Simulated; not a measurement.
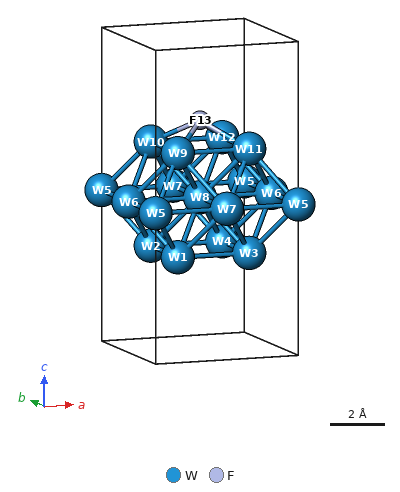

**Figure 1.** The starting structure (ball-and-stick view of the cell of the calculation, with the vacuum cut short, seen slightly off an axis; atoms are numbered from 1 in the order of the input). An atom can appear more than once, as a periodic image.

**Run report: W$_{12}$F, geometry relaxation (part 1 of 3)**

System: W$_{12}$F (slab, 13 atoms in the cell).
Method: DFT PBE, scalar-relativistic, plane waves, PAW, PAW set soft_1, no spin polarisation.

The structure derives from an entry of the Crystallography Open Database. The input holds or restrains some coordinates. Forces given for the steps count only the free coordinates. Figures and captions count atoms from 1; the log counts them from 0 in places.

## The input
```yaml
crystal:
  lattice:
    - [5.7094426449, 0.0, 0.0]
    - [0.0, 5.7094426449, 0.0]
    - [0.0, 0.0, 19.4446428585]
  atoms:
    - { symbol: W, position: [0.25, 0.25, 0.2057121866] }
    - { symbol: W, position: [0.25, 0.75, 0.2057121866] }
    - { symbol: W, position: [0.75, 0.25, 0.2057121866] }
    - { symbol: W, position: [0.75, 0.75, 0.2057121866] }
    - { symbol: W, position: [0.0, 0.0, 0.3071173] }
    - { symbol: W, position: [0.0, 0.5, 0.3071173] }
    - { symbol: W, position: [0.5, 0.0, 0.3071173] }
    - { symbol: W, position: [0.5, 0.5, 0.3071173] }
    - { symbol: W, position: [0.25, 0.25, 0.4085774635] }
    - { symbol: W, position: [0.25, 0.75, 0.4085774635] }
    - { symbol: W, position: [0.75, 0.25, 0.4085774635] }
    - { symbol: W, position: [0.75, 0.75, 0.4085774635] }
    - { symbol: F, position: [0.5, 0.5, 0.4570917692] }
basis:
  ecutwfc: 420
kpoints:
  mp_grid: { grid: [5, 5, 1] }
hamiltonian:
  xc: pbe
  pseudopotentials: { kind: paw, paw: { folder: soft_1 } }
scf:
  occupations: { method: gaussian, width: 0.1 }
output:
  forces: true
  eigenvalues: true
  write_density: true
  write_potential: true
  elf: true
  volumetric_format: npy
relax:
  adjacent_minimum: "off"
  f_tol: 0.025
  max_steps: 16
  constraints:
    - { sites: [0, 1, 2, 3, 4, 5, 6, 7, 8, 9, 10, 11] }
    - { sites: [12], fix: xy }
efield:
  axis: 3
  dipole_correction: true
  ramp_width: 0.04
```

Hardware: 4 threads of Arm Neoverse V2, 24 GiB of memory available, shared host.

Run as:
```bash
dft run input.yaml --threads 4 --pin off --max-ram 12288MiB --backend cpu --events-out ev --progress --plain --runs-dir out
```

## The program's output
```
Engine: dft, aarch64-unknown-linux-gnu
Pseudopotentials: kind: paw
Pseudopotential: W, paw, valence charge 14, recommended cutoff 420 eV (normal), [file]
Pseudopotential: F, paw, valence charge 7, recommended cutoff 420 eV (normal), [file]
Functional definition: PBE
  parameter kappa = 0.804
  parameter beta = 0.06672455060314922
  exchange = pbe_x(kappa = kappa, mu = beta*pi^2/3)
  correlation = pbe_c(beta = beta)
Crystal: 13 atoms, lattice volume = 633.851 Å³
Basis set: ecut = 420 eV, 12501 PW (Γ), exchange–correlation on 80×80×270 points (8 copies of the dense FFT grid, shifted against one another)
Bands: 105, of which v1, the nominal top of the filled ones, is band 88 counted from 1 (87 counted from 0)
Symmetry: 8 space group operations
Space group: P4mm (ITA 99), of the structure as read, at distance tolerance 8.6e-5 Å
k-points: 6 of 25
Non-local potential: W, projectors of the file, l = 0: 3, l = 1: 2, l = 2: 2, l = 3: 1
Non-local potential: F, projectors of the file, l = 0: 2, l = 1: 2, l = 2: 1
PAW form: soft (Blöchl's): semilocal exchange-correlation on the pseudo side does not see the compensation charge
PAW one-centre angular grid: W, 590 points (default); XC on 64 Gauss nodes
PAW one-centre angular grid: F, 110 points (default); XC on 64 Gauss nodes
Initial density: superposition of atomic densities (neutral atoms: chi_scale 0, normalization atom)
Initial wavefunctions: pseudopotential atomic-orbital guess
Functional: x = pbe(κ = 0.804, μ = 0.2195149727645171), c = pbe(β = 0.06672455060314922)
SCF iter   1: F=—  HF=-125430.266800 eV  |F-HF|=—  |Δ(HF+E_count)|=         —  Δρ=4.58e-2  dr2=8.67e1  ethr=3.10e-3  p=-0.000 e·Å  D=-8.95e-7 V/Å  ΔV_dip=0.00 eV  dr2_dipole=1.06e-1  V_vac-E_F(+/−)=6.88/6.88 eV  ⟨swp⟩=9.8  Hψ=3139  notcnv=0
efield: sawtooth ramp at fractional position 0.8114 (placed from the atoms, in the widest stretch of the axis that holds none; the zero of the levels goes with the place), width 0.0400; the density the first Hamiltonian is built on has a dipole p = -0.000 e·Å; the dipole correction subtracts the counter field D = -8.95e-7 V/Å, which shifts the + side's vacuum level by +0.00 eV against the − side's; the planar-averaged density in the ramp window peaks in size at 9.5e-7 e/Å³
preconditioner: auto → LDOS  [metal: Δε(μ)=0.010 eV  Ē_g=4.753 eV  σ=0.100 eV  W_gap=0.05  n_scr=96 (ndim 8)  ℏωp=12.9 eV  f_vac=0.575  D(μ)=16.56/eV (n_scr^D=92)  β→1.0]
SCF iter   2: F=—  HF=-125422.285912 eV  |F-HF|=—  |Δ(HF+E_count)|=    7.98e0  Δρ=3.35e-2  dr2=2.67e1  ethr=3.10e-3  p=0.208 e·Å  D=5.93e-2 V/Å  ΔV_dip=-1.15 eV  dr2_dipole=9.79e-1  V_vac-E_F(+/−)=3.32/4.48 eV  ⟨swp⟩=4.2  Hψ=1563  notcnv=0  defer=49
SCF iter   3: F=—  HF=-125420.288228 eV  |F-HF|=—  |Δ(HF+E_count)|=    2.00e0  Δρ=7.08e-3  dr2=1.84e0  ethr=3.10e-3  p=0.077 e·Å  D=2.21e-2 V/Å  ΔV_dip=-0.43 eV  dr2_dipole=1.86e-3  V_vac-E_F(+/−)=4.73/5.16 eV  ⟨swp⟩=3.7  Hψ=1329  notcnv=0  defer=37
SCF iter   4: F=—  HF=-125420.111347 eV  |F-HF|=—  |Δ(HF+E_count)|=   1.77e-1  Δρ=2.17e-3  dr2=5.49e-2  ethr=1.05e-3  p=0.092 e·Å  D=2.63e-2 V/Å  ΔV_dip=-0.51 eV  dr2_dipole=4.77e-3  V_vac-E_F(+/−)=4.28/4.79 eV  ⟨swp⟩=2.7  Hψ=871  notcnv=0  defer=37
SCF iter   5: F=—  HF=-125420.109107 eV  |F-HF|=—  |Δ(HF+E_count)|=   2.24e-3  Δρ=8.58e-4  dr2=7.99e-3  ethr=3.14e-5  p=0.089 e·Å  D=2.53e-2 V/Å  ΔV_dip=-0.49 eV  dr2_dipole=8.16e-4  V_vac-E_F(+/−)=4.23/4.73 eV  ⟨swp⟩=2.5  Hψ=953  notcnv=0  defer=36
SCF iter   6: F=—  HF=-125420.109478 eV  |F-HF|=—  |Δ(HF+E_count)|=   3.71e-4  Δρ=2.65e-4  dr2=9.63e-4  ethr=4.57e-6  p=0.085 e·Å  D=2.44e-2 V/Å  ΔV_dip=-0.47 eV  dr2_dipole=1.65e-5  V_vac-E_F(+/−)=4.21/4.68 eV  ⟨swp⟩=2.0  Hψ=861  notcnv=0  defer=36
SCF iter   7: F=—  HF=-125420.109503 eV  |F-HF|=—  |Δ(HF+E_count)|=   2.50e-5  Δρ=9.17e-5  dr2=1.32e-4  ethr=5.50e-7  p=0.084 e·Å  D=2.40e-2 V/Å  ΔV_dip=-0.47 eV  dr2_dipole=1.33e-7  V_vac-E_F(+/−)=4.21/4.67 eV  ⟨swp⟩=3.0  Hψ=1080  notcnv=0  defer=36
SCF iter   8: F=-125420.109518 eV  HF=-125420.109521 eV  |F-HF|=3.57e-6  |Δ(HF+E_count)|=   1.78e-5  Δρ=3.03e-5  dr2=1.36e-5  ethr=8.93e-9  p=0.083 e·Å  D=2.38e-2 V/Å  ΔV_dip=-0.46 eV  dr2_dipole=4.35e-8  V_vac-E_F(+/−)=4.20/4.67 eV  ⟨swp⟩=24.3  Hψ=7087  notcnv=0
SCF 1 converged in 8 iterations: F = -125420.109518 eV  dr2 = 1.36e-5
  greatest PAW one-centre occupation: 0.999 electrons in one spin orbital (limit 2), on the W atom at site 4 (counted from 0), in its partial waves of l = 0
relax step   1: F+E_penalty+E_count = -125420.10951763 eV  Δ(F+E_penalty+E_count) = +0.000e0 eV  max|allowed force component| = 3.467e0 eV/Å  Δτ_max = 0.0000 Å  (8 SCF iters, dr2 threshold 1.56e-5 eV, accepted)
Initial density: handed on by an earlier stage of this run
Initial wavefunctions: those handed on with the density
iter 1 solved again at ethr=9.94e-5 eV; its pass at ethr=3.10e-3 eV (dr2=1.74e-1 eV) is discarded
SCF iter   1: F=—  HF=-125420.654825 eV  |F-HF|=—  |Δ(HF+E_count)|=         —  Δρ=5.17e-3  dr2=1.85e-1  ethr=9.94e-5  p=0.083 e·Å  D=2.38e-2 V/Å  ΔV_dip=-0.46 eV  dr2_dipole=4.80e-2  V_vac-E_F(+/−)=4.21/4.67 eV  ⟨swp⟩=2.0  Hψ=2144  notcnv=0  defer=25
efield: sawtooth ramp at fractional position 0.8114 (handed on by an earlier solve), width 0.0400; the density the first Hamiltonian is built on has a dipole p = 0.083 e·Å; the dipole correction subtracts the counter field D = 2.38e-2 V/Å, which shifts the + side's vacuum level by -0.46 eV against the − side's; the planar-averaged density in the ramp window peaks in size at 1.8e-6 e/Å³
preconditioner: auto → LDOS  [metal: Δε(μ)=0.028 eV  Ē_g=4.133 eV  σ=0.100 eV  W_gap=0.16  n_scr=96 (ndim 8)  ℏωp=12.9 eV  f_vac=0.580  D(μ)=25.77/eV (n_scr^D=220)  β→1.0]
SCF iter   2: F=—  HF=-125420.633761 eV  |F-HF|=—  |Δ(HF+E_count)|=   2.11e-2  Δρ=1.64e-3  dr2=1.14e-2  ethr=9.94e-5  p=0.062 e·Å  D=1.76e-2 V/Å  ΔV_dip=-0.34 eV  dr2_dipole=4.68e-4  V_vac-E_F(+/−)=4.31/4.66 eV  ⟨swp⟩=2.0  Hψ=863  notcnv=0  defer=25
SCF iter   3: F=—  HF=-125420.633833 eV  |F-HF|=—  |Δ(HF+E_count)|=   7.21e-5  Δρ=5.60e-4  dr2=4.76e-3  ethr=6.52e-6  p=0.061 e·Å  D=1.73e-2 V/Å  ΔV_dip=-0.34 eV  dr2_dipole=2.17e-4  V_vac-E_F(+/−)=4.31/4.65 eV  ⟨swp⟩=3.0  Hψ=1271  notcnv=0  defer=26
SCF iter   4: F=—  HF=-125420.632996 eV  |F-HF|=—  |Δ(HF+E_count)|=   8.37e-4  Δρ=1.87e-4  dr2=3.66e-4  ethr=2.72e-6  p=0.059 e·Å  D=1.69e-2 V/Å  ΔV_dip=-0.33 eV  dr2_dipole=4.16e-5  V_vac-E_F(+/−)=4.32/4.65 eV  ⟨swp⟩=2.5  Hψ=1093  notcnv=0  defer=26
SCF iter   5: F=-125420.633026 eV  HF=-125420.633019 eV  |F-HF|=7.20e-6  |Δ(HF+E_count)|=   2.37e-5  Δρ=5.29e-5  dr2=1.83e-5  ethr=5.71e-8  p=0.059 e·Å  D=1.67e-2 V/Å  ΔV_dip=-0.32 eV  dr2_dipole=2.96e-8  V_vac-E_F(+/−)=4.32/4.65 eV  ⟨swp⟩=20.2  Hψ=7003  notcnv=0
SCF 2 converged in 5 iterations: F = -125420.633026 eV  dr2 = 1.83e-5
  greatest PAW one-centre occupation: 0.999 electrons in one spin orbital (limit 2), on the W atom at site 6 (counted from 0), in its partial waves of l = 0
relax step   2: F+E_penalty+E_count = -125420.63302639 eV  Δ(F+E_penalty+E_count) = -5.235e-1 eV  max|allowed force component| = 1.906e0 eV/Å  Δτ_max = 0.1950 Å  (5 SCF iters, dr2 threshold 1.00e-4 eV, accepted)
SCF iter   1: F=—  HF=-125420.893200 eV  |F-HF|=—  |Δ(HF+E_count)|=         —  Δρ=4.48e-3  dr2=2.01e-1  ethr=1.06e-3  p=0.059 e·Å  D=1.67e-2 V/Å  ΔV_dip=-0.32 eV  dr2_dipole=5.46e-2  V_vac-E_F(+/−)=4.33/4.66 eV  ⟨swp⟩=3.8  Hψ=1321  notcnv=0  defer=33
efield: sawtooth ramp at fractional position 0.8114 (handed on by an earlier solve), width 0.0400; the density the first Hamiltonian is built on has a dipole p = 0.059 e·Å; the dipole correction subtracts the counter field D = 1.67e-2 V/Å, which shifts the + side's vacuum level by -0.32 eV against the − side's; the planar-averaged density in the ramp window peaks in size at 1.2e-6 e/Å³
preconditioner: auto → LDOS  [metal: Δε(μ)=0.010 eV  Ē_g=4.062 eV  σ=0.100 eV  W_gap=0.06  n_scr=96 (ndim 8)  ℏωp=12.9 eV  f_vac=0.580  D(μ)=25.51/eV (n_scr^D=220)  β→1.0]
SCF iter   2: F=—  HF=-125420.865483 eV  |F-HF|=—  |Δ(HF+E_count)|=   2.77e-2  Δρ=1.60e-3  dr2=1.50e-2  ethr=1.15e-4  p=0.031 e·Å  D=8.72e-3 V/Å  ΔV_dip=-0.17 eV  dr2_dipole=2.74e-3  V_vac-E_F(+/−)=4.48/4.65 eV  ⟨swp⟩=2.2  Hψ=965  notcnv=0  defer=34
SCF iter   3: F=—  HF=-125420.865548 eV  |F-HF|=—  |Δ(HF+E_count)|=   6.45e-5  Δρ=5.90e-4  dr2=4.68e-3  ethr=8.55e-6  p=0.027 e·Å  D=7.79e-3 V/Å  ΔV_dip=-0.15 eV  dr2_dipole=3.41e-4  V_vac-E_F(+/−)=4.49/4.64 eV  ⟨swp⟩=3.0  Hψ=1144  notcnv=0  defer=34
SCF iter   4: F=—  HF=-125420.864818 eV  |F-HF|=—  |Δ(HF+E_count)|=   7.30e-4  Δρ=2.00e-4  dr2=4.70e-4  ethr=2.68e-6  p=0.024 e·Å  D=6.98e-3 V/Å  ΔV_dip=-0.14 eV  dr2_dipole=3.29e-5  V_vac-E_F(+/−)=4.51/4.64 eV  ⟨swp⟩=2.7  Hψ=1103  notcnv=0  defer=34
SCF iter   5: F=-125420.864807 eV  HF=-125420.864803 eV  |F-HF|=3.72e-6  |Δ(HF+E_count)|=   1.48e-5  Δρ=5.89e-5  dr2=2.55e-5  ethr=5.71e-8  p=0.024 e·Å  D=6.72e-3 V/Å  ΔV_dip=-0.13 eV  dr2_dipole=1.27e-7  V_vac-E_F(+/−)=4.51/4.64 eV  ⟨swp⟩=21.0  Hψ=7101  notcnv=0
SCF 3 converged in 5 iterations: F = -125420.864807 eV  dr2 = 2.55e-5
relax step   3: F+E_penalty+E_count = -125420.86480679 eV  Δ(F+E_penalty+E_count) = -2.318e-1 eV  max|allowed force component| = 5.209e-1 eV/Å  Δτ_max = 0.1950 Å  (5 SCF iters, dr2 threshold 1.00e-4 eV, accepted)
SCF iter   1: F=—  HF=-125420.894879 eV  |F-HF|=—  |Δ(HF+E_count)|=         —  Δρ=2.09e-3  dr2=5.44e-2  ethr=2.73e-4  p=0.024 e·Å  D=6.72e-3 V/Å  ΔV_dip=-0.13 eV  dr2_dipole=1.61e-2  V_vac-E_F(+/−)=4.52/4.65 eV  ⟨swp⟩=2.8  Hψ=1125  notcnv=0  defer=38
efield: sawtooth ramp at fractional position 0.8114 (handed on by an earlier solve), width 0.0400; the density the first Hamiltonian is built on has a dipole p = 0.024 e·Å; the dipole correction subtracts the counter field D = 6.72e-3 V/Å, which shifts the + side's vacuum level by -0.13 eV against the − side's; the planar-averaged density in the ramp window peaks in size at 1.6e-6 e/Å³
preconditioner: auto → LDOS  [metal: Δε(μ)=0.032 eV  Ē_g=4.014 eV  σ=0.100 eV  W_gap=0.17  n_scr=96 (ndim 8)  ℏωp=12.9 eV  f_vac=0.579  D(μ)=24.90/eV (n_scr^D=220)  β→1.0]
SCF iter   2: F=—  HF=-125420.887133 eV  |F-HF|=—  |Δ(HF+E_count)|=   7.75e-3  Δρ=7.28e-4  dr2=2.86e-3  ethr=3.11e-5  p=0.005 e·Å  D=1.41e-3 V/Å  ΔV_dip=-0.03 eV  dr2_dipole=3.76e-4  V_vac-E_F(+/−)=4.62/4.64 eV  ⟨swp⟩=2.0  Hψ=942  notcnv=0  defer=39
SCF iter   3: F=—  HF=-125420.887224 eV  |F-HF|=—  |Δ(HF+E_count)|=   9.13e-5  Δρ=2.86e-4  dr2=9.43e-4  ethr=1.63e-6  p=0.004 e·Å  D=1.06e-3 V/Å  ΔV_dip=-0.02 eV  dr2_dipole=6.95e-5  V_vac-E_F(+/−)=4.62/4.64 eV  ⟨swp⟩=3.0  Hψ=1153  notcnv=0  defer=39
SCF iter   4: F=—  HF=-125420.887085 eV  |F-HF|=—  |Δ(HF+E_count)|=   1.39e-4  Δρ=8.61e-5  dr2=7.54e-5  ethr=5.39e-7  p=0.002 e·Å  D=5.79e-4 V/Å  ΔV_dip=-0.01 eV  dr2_dipole=2.19e-6  V_vac-E_F(+/−)=4.63/4.64 eV  ⟨swp⟩=2.5  Hψ=1077  notcnv=0  defer=39
SCF iter   5: F=-125420.887093 eV  HF=-125420.887092 eV  |F-HF|=1.40e-6  |Δ(HF+E_count)|=   6.98e-6  Δρ=2.57e-5  dr2=6.42e-6  ethr=1.16e-8  p=0.002 e·Å  D=4.40e-4 V/Å  ΔV_dip=-0.01 eV  dr2_dipole=4.22e-8  V_vac-E_F(+/−)=4.63/4.64 eV  ⟨swp⟩=21.8  Hψ=7276  notcnv=0
SCF 4 converged in 5 iterations: F = -125420.887093 eV  dr2 = 6.42e-6
relax step   4: F+E_penalty+E_count = -125420.88709305 eV  Δ(F+E_penalty+E_count) = -2.229e-2 eV  max|allowed force component| = 3.810e-2 eV/Å  Δτ_max = 0.0952 Å  (5 SCF iters, dr2 threshold 2.03e-5 eV, accepted)
```
